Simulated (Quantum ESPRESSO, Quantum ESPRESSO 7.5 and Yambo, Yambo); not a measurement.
# BP (P6_3mc): Bethe-Salpeter spectra with Yambo

Aim: follow the lowest exciton of BP (P6_3mc) as the mesh is refined.

Main program and level: Quantum ESPRESSO 7.5 and Yambo 5.3.0; LDA and many-body steps on it, plane waves.

## 1. The starting structure

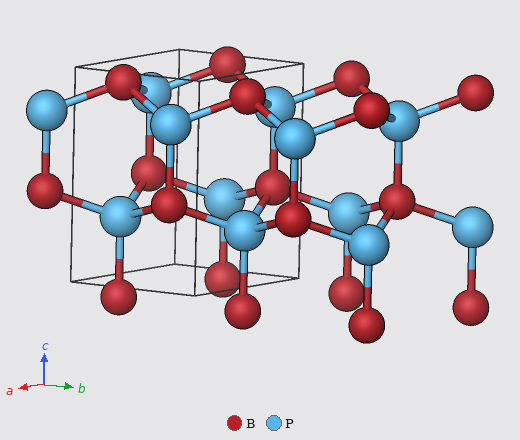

Start, viewed from a free direction; boron red, phosphorus blue. 2×3×1 cells are drawn. Some periodic images of atoms are drawn too.

The cell and positions are those that the Materials Project relaxed with its own functionals (PBE, PBE+U or r2SCAN), kept fixed. This is not the form that BP usually takes at ambient conditions.

## 2. Empty states on the mesh, 6×6×4 mesh, 76 bands

This step: Quantum ESPRESSO 7.5; DFT, LDA, plane waves, norm-conserving pseudopotentials.

The sums over transitions need many empty states on a uniform mesh; this step solves for them.

File pw.in:

```
&control
  calculation = 'nscf'
  prefix = 'x'
  outdir = 'o'
  pseudo_dir = 'pseudo'
/
&system
  ibrav = 0
  nat = 4
  ntyp = 2
  ecutwfc = 68.0
  nbnd = 76
  force_symmorphic = .true.
/
&electrons
  conv_thr = 1e-9
  electron_maxstep = 80
  diago_full_acc = .true.
  diago_thr_init = 5e-6
/
ATOMIC_SPECIES
  B 10.81 B.upf
  P 30.974 P.upf
CELL_PARAMETERS angstrom
  3.1883156361 0.0000000000 0.0000000000
  -1.5941578181 2.7611623362 0.0000000000
  0.0000000000 0.0000000000 5.2900735300
ATOMIC_POSITIONS crystal
  B 0.6666666667 0.3333333333 0.5004073400
  B 0.3333333333 0.6666666667 0.0004073400
  P 0.6666666667 0.3333333333 0.8745926600
  P 0.3333333333 0.6666666667 0.3745926600
K_POINTS automatic
  6 6 4 0 0 0
```

On the command line:

```sh
$ OMP_NUM_THREADS=1 mpirun -n 4 pw.x -nk 4 -in pw.in > pw.out
```

The program printed:

```text
Program PWSCF v.7.5 starts

     This program is part of the open-source Quantum ESPRESSO suite
     for quantum simulation of materials; please cite
         "P. Giannozzi et al., J. Phys.:Condens. Matter 21 395502 (2009);
         "P. Giannozzi et al., J. Phys.:Condens. Matter 29 465901 (2017);
         "P. Giannozzi et al., J. Chem. Phys. 152 154105 (2020);
     in publications or presentations arising from this work. More details at

     Atomic positions and unit cell read from directory:
     o/x.save/

     Message from routine setup:
[...]
k = 0.0000 0.0000-0.3013 (  2966 PWs)   bands (ev):

[...]
58.7381  58.7381  59.4750  59.4750  62.2804  62.2804  62.2804  62.2804
    63.9666  63.9666  66.8052  66.8052  67.6393  67.6393  67.6393  67.6393
    71.1831  71.1831  71.1831  71.1832

          k = 0.0000 0.1925 0.0000 (  2964 PWs)   bands (ev):

     [... further k-points ...]

     highest occupied, lowest unoccupied level (ev):     9.3735   10.2985

     XML data file, pseudopotentials, collected wavefunctions

=------------------------------------------------------------------------------=
   JOB DONE.
=------------------------------------------------------------------------------=
```

Elapsed: 9 s, on 4 MPI ranks of Arm Neoverse V1, shared host; peak memory 0.27 GiB.

This step gave:

```
gap                                                           : 0.9250 eV
k of the valence top                                          : 0, 0, 0
k of the conduction bottom                                    : 0.3333, 0.3333, 0
least direct gap                                              : 2.730 eV
k points computed                                             : 24
lowest point of the top converged band, above the valence top : 59.6559 eV
```

On this mesh the gap is 0.925 eV.

The density comes from a self-consistent run that is not shown.

## 3. Conversion and set-up

This step: Yambo 5.3.0; conversion and set-up on LDA, plane waves, norm-conserving pseudopotentials.

The states are converted to the many-body program's format and the q mesh is built.

On the command line:

```sh
$ (cd o/x.save; p2y > p2y.log; mv SAVE ../..); yambo > setup.log
```

The program printed:

```text
 Yambo, version 5.3.0

 [02] CORE Variables Setup
 =========================

  [02.01] Unit cells
  ==================

  Cell kind             :  HCP
  Atoms in the cell     :  B  P
  number of B  atoms    :  2
  number of P  atoms    :  2

  List of atomic masses
  Mass of B     :  10.81000
  Mass of P     :  30.97400

  List of atomic coordinates    : [cc]
  B1       :  3.012522  1.739280  5.002467  order 1
  B2       : -0.36424E-09   3.4786      0.40721E-02  order 2
  P1       :  3.012522  1.739280  8.743119  order 3
[...]
Q [ 1]         [rlu]:  0.000000  0.000000  0.000000
 Q [ 2]         [rlu]:  0.000000  0.000000  0.250000
 Q [ 3]         [rlu]:  0.000000  0.000000 -0.500000
[...]
Q [ 8]         [rlu]: -0.42605E-16  0.33333      0.25000
 Q [ 9]         [rlu]: -0.42605E-16  0.33333     -0.50000
 Q [10]         [rlu]:  0.63907E-16 -0.50000       0.0000
     [... 12 further rows ...]
 Q [23]         [rlu]:  0.42605E-16 -0.33333      0.25000
 Q [24]         [rlu]: -0.166667 -0.333333  0.250000

  [03.01] X indexes
  =================

   [03.01.01] Sigma indexes
   ========================

 [06] Game Over & Game summary
```

## 4. Screening and self-energy, 6×6×4 mesh, 76 bands, screening to 122.5 eV

G0W0 replaces the xc potential by the self-energy, built once from these orbitals. Only a window of levels is corrected, while the sums run over the empty bands that the input names.

This step: G0W0 on LDA, plane waves, norm-conserving pseudopotentials.

File gw1.in:

```
HF_and_locXC
gw0
dyson
ppa
em1d
rim_cut
RandQpts= 1000000
RandGvec= 1 RL
EXXRLvcs= 68 Ry
VXCRLvcs= 272 Ry
Chimod= "HARTREE"
% BndsRnXp
 1 | 76 |
%
NGsBlkXp= 9 Ry
% LongDrXp
 1 | 1 | 1 |
%
% GbndRnge
 1 | 76 |
%
DysSolver= "n"
ExtendOut
PPAPntXp= 27.21138 eV
% QPkrange
 1 | 24 | 4 | 13 |
%
```

On the command line:

```sh
$ OMP_NUM_THREADS=1 mpirun -n 4 yambo -F gw1.in -J gw1 -C gw1 > gw1.log
```

The program printed:

```text
 Yambo, version 5.3.0

 [02] CORE Variables Setup
 =========================

  [... cell, symmetries and grids as in the set-up ...]

  [02.05] Energies & Occupations
  ==============================

  [X] === General ===
  [X] Electronic Temperature                        :  0.000000  0.000000 [eV K]
  [X] Bosonic    Temperature                        :  0.000000  0.000000 [eV K]
  [X] Finite Temperature mode                       : no
  [X] El. density                                   :  0.34356E+24 [cm-3]
[...]
Sc/G damping                                     :  0.100000 ev
   Sc bands terminator                              : no
   Sx RL components                                 :  2985

   QP @ state[ 1 ] K range                          :   1  24
   QP @ state[ 1 ] b range                          :   4  13
   GF energies kind                                 : Slater exchange(X)+Perdew & Wang(C)
   GF WF`s kind                                     : Slater exchange(X)+Perdew & Wang(C)
   Xs energies kind                                 : Slater exchange(X)+Perdew & Wang(C)
   Xs WF`s kind                                     : Slater exchange(X)+Perdew & Wang(C)

 [11] Game Over & Game summary
```

This step gave:

* G0W0 gap on the mesh: 1.700 eV
* starting gap on the mesh: 0.9250 eV
* k of the valence top: 0, 0, 0
* k of the conduction bottom: 0.3333, 0.3333, 0
* least direct G0W0 gap on the computed points: 3.555 eV

The gap on the mesh goes from 0.92 eV to 1.70 eV, a correction of +0.77 eV.

The gap opens by 0.775 eV; the next steps shift the empty bands rigidly by 0.825 eV, the correction at the start's least direct gap.

## 5. Excitons

Optical absorption needs the electron-hole interaction, solved here in a basis of vertical transitions on the mesh.

This step: Bethe-Salpeter equation on LDA with a scissors shift, plane waves, norm-conserving pseudopotentials.

File bse3.in:

```
optics
bss
bse
em1s
dipoles
rim_cut
RandQpts= 1000000
RandGvec= 1 RL
Chimod= "HARTREE"
BSKmod= "SEX"
BSEmod= "resonant"
BSSmod= "d"
BSENGexx= 30 Ry
BSENGBlk= 6 Ry
% BSEQptR
 1 | 1 |
%
% BSEBands
 3 | 14 |
%
% BEnRange
 0 | 9 | eV
%
% BDmRange
 0.1 | 0.1 | eV
%
BEnSteps= 181
% BLongDir
 1 | 0 | 0 |
%
% BndsRnXs
 1 | 39 |
%
NGsBlkXs= 6 Ry
% LongDrXs
 1 | 1 | 1 |
%
% KfnQP_E
 0.825 | 1.0 | 1.0 |
%
WRbsWF
```

On the command line:

```sh
$ OMP_NUM_THREADS=1 mpirun -n 4 yambo -F bse3.in -J bse3 -C bse3 > bse3.log
```

The program printed:

```text
 Yambo, version 5.3.0

 [02] CORE Variables Setup
 =========================

  [... cell, symmetries and grids as in the set-up ...]

  [02.05] Energies & Occupations
  ==============================

  [X] === General ===
  [X] Electronic Temperature                        :  0.000000  0.000000 [eV K]
  [X] Bosonic    Temperature                        :  0.000000  0.000000 [eV K]
  [X] Finite Temperature mode                       : no
  [X] El. density                                   :  0.34356E+24 [cm-3]
  [X] Fermi Level                                   :  9.373472 [eV]

  [X] === Gaps and Widths ===
  [X] Conduction Band Min                           :  0.924998 [eV]
  [X] Valence Band Max                              :  0.000000 [eV]
  [X] Filled Bands                                  :   8
  [X] Empty Bands                                   :    9   76
  [X] Direct Gap                                    :  2.729510 [eV]
  [X] Direct Gap localized at k                     :  1
  [X] Indirect Gap                                  :  0.924998 [eV]
  [X] Indirect Gap between kpts                     :   1  19
  [X] Last valence band width                       :  4.813352 [eV]
  [X] 1st conduction band width                     :  2.849496 [eV]

 [03] Transferred momenta grid and indexing
 ==========================================

 [BZ sampling] Q-grid is User defined and/or read from the database

 IBZ Q-points                                      :  24
 BZ  Q-points                                      :  144

 K/Q-points units:
 rlu = crystal or reduced units; cc = cartesian coordinates; iku = interal k-units

 Q [ 1]         [rlu]:  0.000000  0.000000  0.000000
 Q [ 2]         [rlu]:  0.000000  0.000000  0.250000
 Q [ 3]         [rlu]:  0.000000  0.000000 -0.500000
 Q [ 4]         [rlu]: -0.21302E-16  0.16667       0.0000
 Q [ 5]         [rlu]: -0.21302E-16  0.16667      0.25000
 Q [ 6]         [rlu]: -0.21302E-16  0.16667     -0.50000
 Q [ 7]         [rlu]: -0.42605E-16  0.33333       0.0000
 Q [ 8]         [rlu]: -0.42605E-16  0.33333      0.25000
 Q [ 9]         [rlu]: -0.42605E-16  0.33333     -0.50000
 Q [10]         [rlu]:  0.63907E-16 -0.50000       0.0000
     [... 12 further rows ...]
 Q [23]         [rlu]:  0.42605E-16 -0.33333      0.25000
 Q [24]         [rlu]: -0.166667 -0.333333  0.250000

  [03.01] X + BSE indexes
  =======================

   [03.01.01] Sigma indexes
   ========================

 [04] Coloumb potential Random Integration (RIM)
 ===============================================

  [04.01] RIM initialization
  ==========================

  * Diagonal components only detected *

  8 x (sBL volume)        :  0.043849 [a.u.]
  sBZ random points       :  1000000
  Points outside the sBZ  :   7980387
  RL volume               :  0.789274 [a.u.]
  Integrated volume       :  0.791214 [a.u.]

  [04.02] RIM integrals
  =====================

  Gamma point sphere radius             :  0.063964 [a.u.]
  Points outside the sphere             :   800056
  [Int_sBZ(q=0) 1/q^2]*(Vol_sBZ)^(-1/3) =:  7.692461
                                 should be <:  7.795600

  Summary of Coulomb integrals for non-metallic bands |Q|[au] RIM/Bare

  Q [1] 0.100000E-4 0.986770 * Q [2] 0.157130 0.983800
  Q [4] 0.200696 1.089772 * Q [5] 0.254889 1.048005
  Q [22] 0.254889 1.047014 * Q [3] 0.314260 1.005531
  Q [13] 0.347615 1.032401 * Q [6] 0.372878 1.013889
  Q [14] 0.381479 1.024665 * Q [7] 0.401391 1.024728
  Q [23] 0.431051 1.019655 * Q [8] 0.431051 1.020052
[...]
Q [18] 0.617017 1.010210 * Q [11] 0.622253 1.011014
  Q [12] 0.679167 1.008954 * Q [19] 0.695230 1.009963
  Q [20] 0.712765 1.009290 * Q [21] 0.762957 1.007970

 [WARNING] [Xs] User bands 1-39 break level degeneracy

 [05] External/Internal QP corrections
 =====================================

 [QP_apply] Action to be applied: USER defined scissor

  [05.01]  QP corrections report
  ==============================

  [K+QP] === General ===
[...]
[K+QP] Filled Bands                               :   8
  [K+QP] Empty Bands                                :    9   76
  [K+QP] Direct Gap                                 :  3.554510 [eV]
  [K+QP] Direct Gap localized at k                  :  1
  [K+QP] Indirect Gap                               :  1.749998 [eV]
  [K+QP] Indirect Gap between kpts                  :   1  19
  [K+QP] Last valence band width                    :  4.813352 [eV]
  [K+QP] 1st conduction band width                  :  2.849496 [eV]

  [coarse-grid] Minimum Bare Gap        [ev]:  0.924998
  [coarse-grid] Minimum Gap Correction  [ev]:  0.825000

  Eqp @ K [ 1]
   -15.7450     -12.5032     -9.35030     -2.10744     -2.10744    -0.436521    -0.559862E-8   0.00000
    3.55451   3.55451   3.99957   4.03436   6.56680   6.56680   8.57665  10.09613
  Eqp @ K [ 2]
  -15.46945 -13.42827  -7.92082  -2.26487  -1.89007  -1.89007  -0.46930  -0.46930
    4.00812   4.00812   4.17028   4.55480   6.01365   6.01365   9.23038  10.90415
  Eqp @ K [ 3]
  -14.66148 -14.66147  -5.22879  -5.22878  -1.28220  -1.28220  -1.28219  -1.28219
    4.49157   4.49158   4.95730   4.95730   4.95730   4.95730  10.84705  10.84706
  Eqp @ K [ 4]
[...]
Eqp @ K [ 5]
[...]
Eqp @ K [ 6]
[...]
Eqp @ K [ 7]
[...]
Eqp @ K [ 8]
[...]
Eqp @ K [ 9]
[...]
3.53470   4.70651   4.82818   6.44114   6.76086   9.18680  10.01358  11.10997
     [... 5 further rows ...]
    2.39248   3.98715   4.27294   6.24802   7.43950   8.71410  10.07547  11.21166
    3.53470   4.70651   4.82818   6.44114   6.76086   9.18680  10.01358  11.10998

 [06] Dipoles
 ============

  [06.01] Setup: observables and procedures
  =========================================

  [WARNING] [x,Vnl] slows the Dipoles computation. To neglect it rename the ns.kb_pp file

  [WARNING] [r,Vnl^pseudo] included in position and velocity dipoles.

  [WARNING] In case H contains other non local terms, these are neglected

 [07] Static Dielectric Matrix
 =============================

 [WR./bse3//ndb.em1s]------------------------------------------------------------
  Brillouin Zone Q/K grids (IBZ/BZ)                :   24  144   24  144
  RL vectors                                       :   3887 [WF]
  Coulomb cutoff potential                         : none
  Electronic Temperature                           :  0.000000 [K]
  Bosonic    Temperature                           :  0.000000 [K]
  Static diel. fun.  energies                      : Slater exchange(X)+Perdew & Wang(C)
  wavefunctions                                    : Slater exchange(X)+Perdew & Wang(C)
  Global Gauge                                     : length
  X matrix size                                    :   97
  X band range                                     :    1   39
  X e/h energy range                               : -1.000000 -1.000000 [eV]
  X Time ordering                                  : T
  X Hxc Kernel                                     : HARTREE
  X Drude frequency                                :  0.000000  0.000000
  X poles                                          :  100.0000 [o/o]
  RL vectors in the sum                            :   3887
  [r,Vnl] included                                 : yes
  Field direction                                  :  0.577350E-5  0.577350E-5  0.577350E-5
  BZ energy Double Grid                            : no
  BZ energy DbGd points                            : 0
  BZ Q point size factor                           : -1.000000
  X Optical Averaged directions                    : none

 [08] Bethe Salpeter Equation driver
 ===================================

  [08.01] Bethe Salpeter Equation @q1
  ===================================

   [08.01.01] Transition pre-analysis @q1
   ======================================

   [08.01.02] Transition Groups build-up @q1
   =========================================

   [BSK] Transition groups (total):   48
   [BSK] Size (resonant):   5184
   [BSK]         (total):   5184
   [BSK] N. of matrices :  1

   [08.01.03] Loading Dipoles @q1
   ==============================

   [08.01.04] Independent Particles properties @q1
   ===============================================

   ==========================================================

   [BSE] Exchange components :   893
   [BSE] Correlation components :    97   451

    [08.01.05.01] Screened interaction header I/O
    =============================================

    [08.01.05.02] Main kernel loop
    ==============================

    [08.01.05.03] Wave-Function Phases
    ==================================

    [BSE] WF phases found       :  76.85185 [o/o]

   [08.01.06] BSE solver(s) @q1
   ============================

   [08.01.07] Diago Solver @q1
   ===========================

 [11] Game Over & Game summary
```

This step gave:

* transitions in the window: 5184
* direct gap of the transition levels: 3.555 eV
* lowest state: 3.340 eV
* first strong exciton (over a fiftieth of the strongest listed): 3.784 eV
* binding of the lowest state below the direct gap: 0.2143 eV
* Coulomb term of one mesh cell: 0.2238 eV

The binding is 0.96 times the screened Coulomb term of one mesh cell (0.22 eV), so it is not shown settled.

The lowest state lies at 3.340 eV, 0.214 eV under the direct gap.

Lines within 3 meV are set at the lowest of them, and the highest group, which the list may cut short, is left out; lines within 3 meV are set at the lowest of them, and the highest group, which the list may cut short, is left out. Exciton lines, with heights relative to the strongest:

```
position (eV)  lines merged  strength, relative
        3.340             1                 0.0
        3.350             2                 0.0
        3.361             1                 0.0
        3.573             1                 0.0
        3.576             2                 0.0
        3.593             2                 0.6
        3.602             1                 0.0
        3.766             2                 0.0
        3.771             1                 0.0
        3.784             2                  54
        3.799             2                 100
```

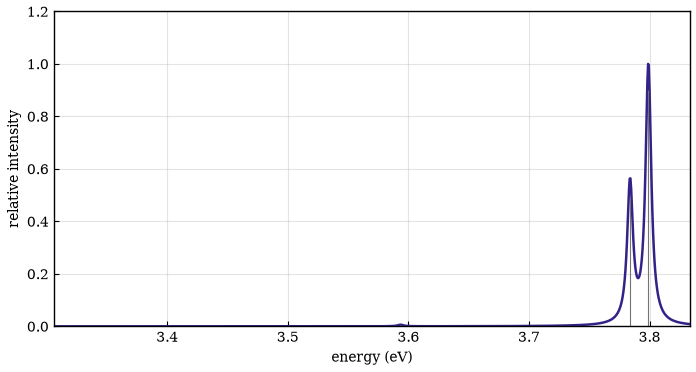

The exciton spectrum, broadened with Lorentzians of width 0.0057 eV; bars mark the lines.

The ε₂ has structure finer than the step of the table below, so its rows give means over 0.5 eV, whole bins alone (the curve runs from 0 to 9 eV). Peaks (eV: height): BSE 5.45: 98.6; no electron-hole interaction 6.05: 59.8.

Field along x; broadening 0.1 eV; transition window only. Limits: finite bands, cutoff and mesh; exciton not shown settled in the k mesh. The ε₂ by photon energy; means over each step:

```
photon energy (eV)     BSE  no electron-hole interaction
               0.5  0.0899                        0.0708
               1.0   0.110                        0.0848
               1.5   0.139                         0.104
               2.0   0.181                         0.130
               2.5   0.248                         0.168
               3.0   0.374                         0.232
               3.5   0.953                         0.377
               4.0    2.02                          1.23
               4.5    3.85                          1.21
               5.0    12.4                          3.85
               5.5    62.7                          9.92
               6.0    26.8                          48.2
               6.5    15.2                          35.4
               7.0    5.86                          15.0
               7.5    5.29                          7.30
               8.0    4.87                          6.05
               8.5    5.39                          7.23
```

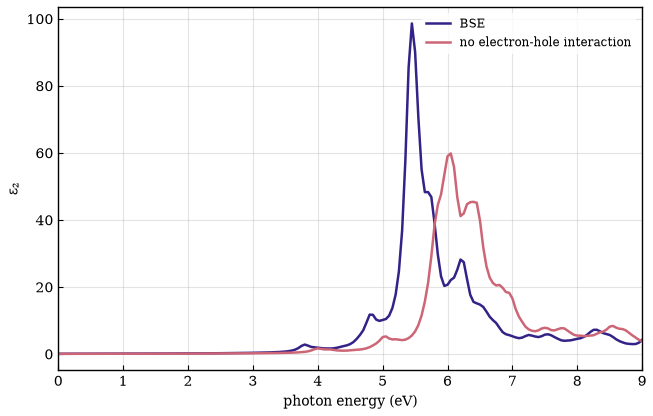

ε₂, plotted against photon energy.

[end of part 1 of 4]

[Paths, hosts, dates, memory and timing lines, banners, echoed tables and standing remarks are left out of the program output.]

[Logs are printed without paths, hosts, clocks, repeated set-up lines and the standing remarks that a program may print on its own settings, such as how far it seeks lower states.]

[Runs of the session that timed out or met a known fault of the program may be left out.]

[Hosts, paths, dates, database ids (printed as entryN), source tags and the programs' standing remarks are cut or masked in the printed files.]
